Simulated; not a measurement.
**Run report: HfBr3F, molecular dynamics (part 1 of 2)**

- system: HfBr3F
- method: RKS PBE/def2-SVP

The geometry comes from this level: PBE0-D4/def2-TZVP. Figures and captions count atoms from 1; the log counts them from 0 in places.

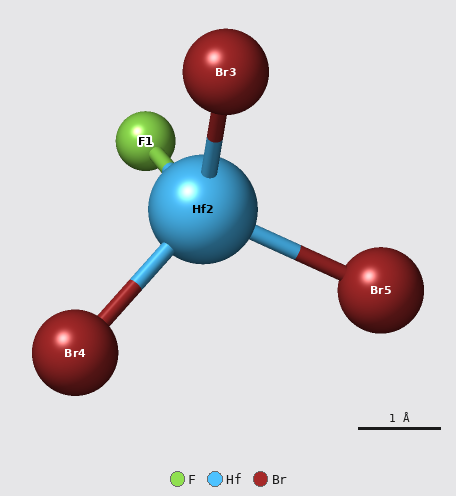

Figure 1. The starting structure (ball-and-stick view, seen at a tilt; atoms are numbered from 1 in the order of the input). Sticks mark near contacts.

Key numbers

| quantity | value |
| --- | --- |
| outcome | finished |
| mean temperature over the second half | 1282 K |
| trajectory | 30 steps, 30 fs |
| ensemble | nvt_nose_hoover |
| temperature in the input | 1500 K |
| time step | 1 fs |
| potential energy (last step) | −214110.1295 eV |
| SCF solution under orbital rotations (last step) | stable |
| largest force (length of the vector) (last step) | 1.580 eV/Å |
| dipole moment (last step) | 0.84 D |
| hardware | 4 threads of Arm Neoverse V1, 23 GiB of memory available, shared host |
| wall time | 85 s (CPU time 5.4 min) |
| peak memory | 0.46 GiB |

So short a trajectory is not equilibrated.

Input file
```yaml
crystal:
  periodic: [false, false, false]
  atoms:
    - {symbol: F, position_ang: [-0.573021, -0.192584, 1.874847]}
    - {symbol: Hf, position_ang: [-0.020064, -0.023778, 0.088514]}
    - {symbol: Br, position_ang: [1.992233, -1.425467, -0.257136]}
    - {symbol: Br, position_ang: [-1.856515, -0.785914, -1.387970]}
    - {symbol: Br, position_ang: [0.507366, 2.354142, -0.359556]}
basis:
  gaussian: {orbitals: def2-SVP}
hamiltonian: {xc: {name: PBE}}
md: {timestep: 1 fs, n_steps: 30, ensemble: nvt_nose_hoover, temperature: 1500, initial_velocities: maxwell_boltzmann, seed: 415}
```

Command:
```bash
dft run in.yaml --threads 4 --pin off --events-out ev --progress --plain --max-ram 11315MiB
```

The program's output
```
Functional definition: PBE
  name "PBE"
  cite "Perdew, Burke & Ernzerhof, Phys. Rev. Lett. 77, 3865 (1996) doi:10.1103/PhysRevLett.77.3865"
  parent pbe
  parameter kappa = 0.804
  parameter beta = 0.06672455060314922
  exchange = pbe_x(kappa = kappa, mu = beta*pi^2/3)
  correlation = pbe_c(beta = beta)
1497 factors; their error is unknown
mean field evaluation 1: about -214108.2848 eV, gradient 3.6e1 eV
mean field evaluation 2: about -214079.9428 eV, gradient 1.4e2 eV
mean field evaluation 4: about -214110.2471 eV, gradient 8.4e0 eV
mean field evaluation 8: about -214110.4448 eV, gradient 2.1e-1 eV
mean field evaluation 16: about -214110.2365 eV, gradient 4.0e-4 eV
mean field -214110.23654855 eV, -7868.4060640284 hartree, gradient 4.4e-5 eV, S^2 0.000000; 0 other end points of the search recorded, 0 dependent functions left out
the calculation of the forces begins
reference -214110.23661267 eV, -7868.4060663849 hartree; 63, 63 occupied and 79, 79 virtual orbitals, 1497 factors
md step     0: t =     0.00 fs  T =  1500.0 K  F+E_penalty+E_count = -214110.23654855 eV  E_kin = 0.581670 eV  conserved = -214109.65487855 eV  (27 SCF iters)
these checks for a lower state are left out or cut short: starts, cluster_reference, orbital_swaps, neighbouring_geometries, increment
1497 factors; their error is unknown
mean field -214110.23747592 eV, -7868.4060981087 hartree, gradient 9.1e-6 eV, S^2 0.000000; 0 other end points of the search recorded, 0 dependent functions left out
the calculation of the forces begins
reference -214110.23754007 eV, -7868.4061004659 hartree; 63, 63 occupied and 79, 79 virtual orbitals, 1497 factors
md step     1: t =     1.00 fs  T =  1502.4 K  F+E_penalty+E_count = -214110.23747592 eV  E_kin = 0.582592 eV  conserved = -214109.65488382 eV  (31 SCF iters)
[... from here on the SCF iterations and repeated set-up lines of each step are left out, up to the last step ...]
md step     2: t =     2.00 fs  T =  1503.5 K  F+E_penalty+E_count = -214110.23790687 eV  E_kin = 0.583017 eV  conserved = -214109.65488945 eV  (31 SCF iters)
md step     3: t =     3.00 fs  T =  1503.1 K  F+E_penalty+E_count = -214110.23774823 eV  E_kin = 0.582853 eV  conserved = -214109.65489415 eV  (31 SCF iters)
md step     4: t =     4.00 fs  T =  1500.9 K  F+E_penalty+E_count = -214110.23692228 eV  E_kin = 0.582023 eV  conserved = -214109.65489763 eV  (31 SCF iters)
md step     5: t =     5.00 fs  T =  1496.9 K  F+E_penalty+E_count = -214110.23537120 eV  E_kin = 0.580470 eV  conserved = -214109.65489899 eV  (31 SCF iters)
md step     6: t =     6.00 fs  T =  1491.0 K  F+E_penalty+E_count = -214110.23306382 eV  E_kin = 0.578162 eV  conserved = -214109.65489902 eV  (31 SCF iters)
md step     7: t =     7.00 fs  T =  1483.0 K  F+E_penalty+E_count = -214110.22999504 eV  E_kin = 0.575096 eV  conserved = -214109.65489708 eV  (31 SCF iters)
md step     8: t =     8.00 fs  T =  1473.2 K  F+E_penalty+E_count = -214110.22618920 eV  E_kin = 0.571295 eV  conserved = -214109.65489362 eV  (31 SCF iters)
md step     9: t =     9.00 fs  T =  1461.7 K  F+E_penalty+E_count = -214110.22169732 eV  E_kin = 0.566812 eV  conserved = -214109.65488862 eV  (31 SCF iters)
md step    10: t =    10.00 fs  T =  1448.6 K  F+E_penalty+E_count = -214110.21659532 eV  E_kin = 0.561722 eV  conserved = -214109.65488234 eV  (31 SCF iters)
md step    11: t =    11.00 fs  T =  1434.1 K  F+E_penalty+E_count = -214110.21097990 eV  E_kin = 0.556124 eV  conserved = -214109.65487506 eV  (32 SCF iters)
md step    12: t =    12.00 fs  T =  1418.7 K  F+E_penalty+E_count = -214110.20496379 eV  E_kin = 0.550131 eV  conserved = -214109.65486714 eV  (31 SCF iters)
md step    13: t =    13.00 fs  T =  1402.5 K  F+E_penalty+E_count = -214110.19867047 eV  E_kin = 0.543867 eV  conserved = -214109.65485905 eV  (31 SCF iters)
md step    14: t =    14.00 fs  T =  1386.0 K  F+E_penalty+E_count = -214110.19222817 eV  E_kin = 0.537460 eV  conserved = -214109.65485090 eV  (31 SCF iters)
md step    15: t =    15.00 fs  T =  1369.4 K  F+E_penalty+E_count = -214110.18576502 eV  E_kin = 0.531041 eV  conserved = -214109.65484312 eV  (31 SCF iters)
md step    16: t =    16.00 fs  T =  1353.2 K  F+E_penalty+E_count = -214110.17940337 eV  E_kin = 0.524730 eV  conserved = -214109.65483601 eV  (31 SCF iters)
md step    17: t =    17.00 fs  T =  1337.5 K  F+E_penalty+E_count = -214110.17325520 eV  E_kin = 0.518642 eV  conserved = -214109.65482983 eV  (49 SCF iters)
md step    18: t =    18.00 fs  T =  1322.6 K  F+E_penalty+E_count = -214110.16741795 eV  E_kin = 0.512875 eV  conserved = -214109.65482478 eV  (31 SCF iters)
md step    19: t =    19.00 fs  T =  1308.8 K  F+E_penalty+E_count = -214110.16197123 eV  E_kin = 0.507508 eV  conserved = -214109.65482103 eV  (31 SCF iters)
md step    20: t =    20.00 fs  T =  1296.1 K  F+E_penalty+E_count = -214110.15697423 eV  E_kin = 0.502602 eV  conserved = -214109.65481868 eV  (31 SCF iters)
md step    21: t =    21.00 fs  T =  1284.7 K  F+E_penalty+E_count = -214110.15246397 eV  E_kin = 0.498194 eV  conserved = -214109.65481777 eV  (32 SCF iters)
md step    22: t =    22.00 fs  T =  1274.7 K  F+E_penalty+E_count = -214110.14845495 eV  E_kin = 0.494299 eV  conserved = -214109.65481869 eV  (32 SCF iters)
md step    23: t =    23.00 fs  T =  1265.9 K  F+E_penalty+E_count = -214110.14493762 eV  E_kin = 0.490909 eV  conserved = -214109.65482059 eV  (31 SCF iters)
md step    24: t =    24.00 fs  T =  1258.4 K  F+E_penalty+E_count = -214110.14188169 eV  E_kin = 0.487994 eV  conserved = -214109.65482377 eV  (31 SCF iters)
md step    25: t =    25.00 fs  T =  1252.0 K  F+E_penalty+E_count = -214110.13923641 eV  E_kin = 0.485504 eV  conserved = -214109.65482805 eV  (31 SCF iters)
md step    26: t =    26.00 fs  T =  1246.5 K  F+E_penalty+E_count = -214110.13693349 eV  E_kin = 0.483371 eV  conserved = -214109.65483308 eV  (31 SCF iters)
md step    27: t =    27.00 fs  T =  1241.7 K  F+E_penalty+E_count = -214110.13489120 eV  E_kin = 0.481514 eV  conserved = -214109.65483888 eV  (31 SCF iters)
md step    28: t =    28.00 fs  T =  1237.4 K  F+E_penalty+E_count = -214110.13301769 eV  E_kin = 0.479842 eV  conserved = -214109.65484501 eV  (31 SCF iters)
md step    29: t =    29.00 fs  T =  1233.3 K  F+E_penalty+E_count = -214110.13121634 eV  E_kin = 0.478258 eV  conserved = -214109.65485115 eV  (31 SCF iters)
these checks for a lower state are left out or cut short: starts, cluster_reference, orbital_swaps, neighbouring_geometries, increment
1497 factors; their error is unknown
mean field -214110.12939085 eV, -7868.4021260557 hartree, gradient 8.4e-6 eV, S^2 0.000000; 0 other end points of the search recorded, 0 dependent functions left out
the calculation of the forces begins
reference -214110.12945505 eV, -7868.4021284149 hartree; 63, 63 occupied and 79, 79 virtual orbitals, 1497 factors
1497 factors; their error is unknown
mean field evaluation 256: about -214110.3394 eV, gradient 9.6e-5 eV
mean field -214110.12939085 eV, -7868.4021260557 hartree, gradient 9.7e-6 eV, S^2 0.000000; 1 other end points of the search recorded, 0 dependent functions left out
the calculation of the forces begins
reference -214110.12945505 eV, -7868.4021284149 hartree; 63, 63 occupied and 79, 79 virtual orbitals, 1497 factors
md step    30: t =    30.00 fs  T =  1229.2 K  F+E_penalty+E_count = -214110.12939085 eV  E_kin = 0.476668 eV  conserved = -214109.65485695 eV  (50 SCF iters)
```

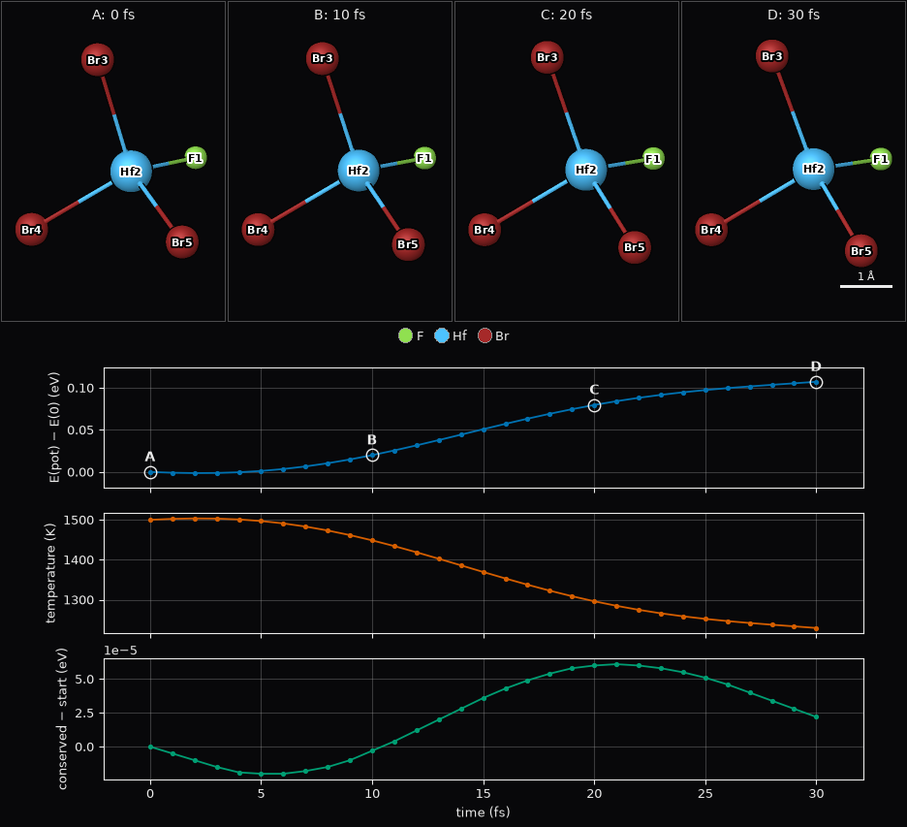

Figure 2. Frames of the molecular dynamics (ball-and-stick, seen at a tilt) above the curves, on which the letters mark them. The trajectory kept here has 31 frames over 30 fs. The temperature starts at 1500 K, ranges from 1229 to 1503 K and averages 1282 K over the second half. The potential energy ends 0.107 eV above its first value. The conserved quantity stays within 8.1e-05 eV. After an unweighted best fit of the last frame on the first, the root-mean-square displacement is 0.15 Å.

```
Total energy: -214110.12945505 eV, -7868.4021284149 hartree
Atom 0 at    -0.523642    -0.076339     1.916754 Å, force     0.130352    -0.073010    -0.283363 eV/Å
Atom 1 at     0.074566     0.010116     0.103533 Å, force    -1.212740    -1.009036     0.085610 eV/Å
Atom 2 at     1.931527    -1.604835    -0.258924 Å, force     0.279707     0.043194    -0.014725 eV/Å
Atom 3 at    -1.811509    -0.741447    -1.429399 Å, force     0.450205     0.152514     0.430293 eV/Å
Atom 4 at     0.299946     2.385694    -0.359852 Å, force     0.352476     0.886339    -0.217814 eV/Å
Dipole moment:     0.150471     0.084909    -0.029067 e Å
```

Trajectory as extended XYZ (Å, eV, eV/Å), 31 frames, from step=0 to step=30
```
5
Properties=species:S:1:pos:R:3:forces:R:3 step=0 time_fs=0.0 energy=-214110.23655 temperature=1500.0
F    -0.5730   -0.1926    1.8748   -0.2084  -0.0636   0.6732
Hf   -0.0201   -0.0238    0.0885    0.1357   0.0411  -0.4371
Br    1.9922   -1.4255   -0.2571    0.2044  -0.1418  -0.0369
Br   -1.8565   -0.7859   -1.3880   -0.1856  -0.0769  -0.1517
Br    0.5074    2.3541   -0.3596    0.0539   0.2412  -0.0475
5
Properties=species:S:1:pos:R:3:forces:R:3 step=1 time_fs=1.0 energy=-214110.23748 temperature=1502.4
F    -0.5719   -0.1886    1.8772   -0.1842  -0.0576   0.6010
Hf   -0.0164   -0.0222    0.0888    0.0442  -0.0254  -0.3779
Br    1.9897   -1.4312   -0.2571    0.2204  -0.1427  -0.0387
Br   -1.8552   -0.7845   -1.3895   -0.1542  -0.0639  -0.1257
Br    0.5001    2.3541   -0.3593    0.0737   0.2896  -0.0586
5
Properties=species:S:1:pos:R:3:forces:R:3 step=2 time_fs=2.0 energy=-214110.23791 temperature=1503.5
F    -0.5708   -0.1846    1.8799   -0.1570  -0.0510   0.5196
Hf   -0.0127   -0.0206    0.0891   -0.0489  -0.0927  -0.3094
Br    1.9872   -1.4370   -0.2571    0.2355  -0.1432  -0.0406
Br   -1.8539   -0.7831   -1.3911   -0.1226  -0.0509  -0.0997
Br    0.4928    2.3540   -0.3591    0.0930   0.3377  -0.0699
5
Properties=species:S:1:pos:R:3:forces:R:3 step=3 time_fs=3.0 energy=-214110.23775 temperature=1503.1
F    -0.5698   -0.1807    1.8828   -0.1273  -0.0440   0.4308
Hf   -0.0090   -0.0191    0.0894   -0.1431  -0.1602  -0.2333
Br    1.9847   -1.4428   -0.2571    0.2497  -0.1432  -0.0424
Br   -1.8526   -0.7817   -1.3926   -0.0911  -0.0381  -0.0739
Br    0.4855    2.3540   -0.3588    0.1119   0.3854  -0.0812
5
Properties=species:S:1:pos:R:3:forces:R:3 step=4 time_fs=4.0 energy=-214110.23692 temperature=1500.9
F    -0.5689   -0.1768    1.8860   -0.0958  -0.0368   0.3365
Hf   -0.0053   -0.0175    0.0897   -0.2374  -0.2277  -0.1516
Br    1.9822   -1.4487   -0.2571    0.2629  -0.1426  -0.0441
Br   -1.8514   -0.7803   -1.3942   -0.0598  -0.0253  -0.0483
Br    0.4783    2.3540   -0.3586    0.1301   0.4324  -0.0925
5
Properties=species:S:1:pos:R:3:forces:R:3 step=5 time_fs=5.0 energy=-214110.23537 temperature=1496.9
F    -0.5680   -0.1729    1.8893   -0.0631  -0.0296   0.2386
Hf   -0.0016   -0.0160    0.0899   -0.3312  -0.2946  -0.0661
Br    1.9798   -1.4545   -0.2571    0.2753  -0.1416  -0.0458
Br   -1.8501   -0.7789   -1.3958   -0.0288  -0.0128  -0.0230
Br    0.4711    2.3541   -0.3584    0.1478   0.4786  -0.1037
```
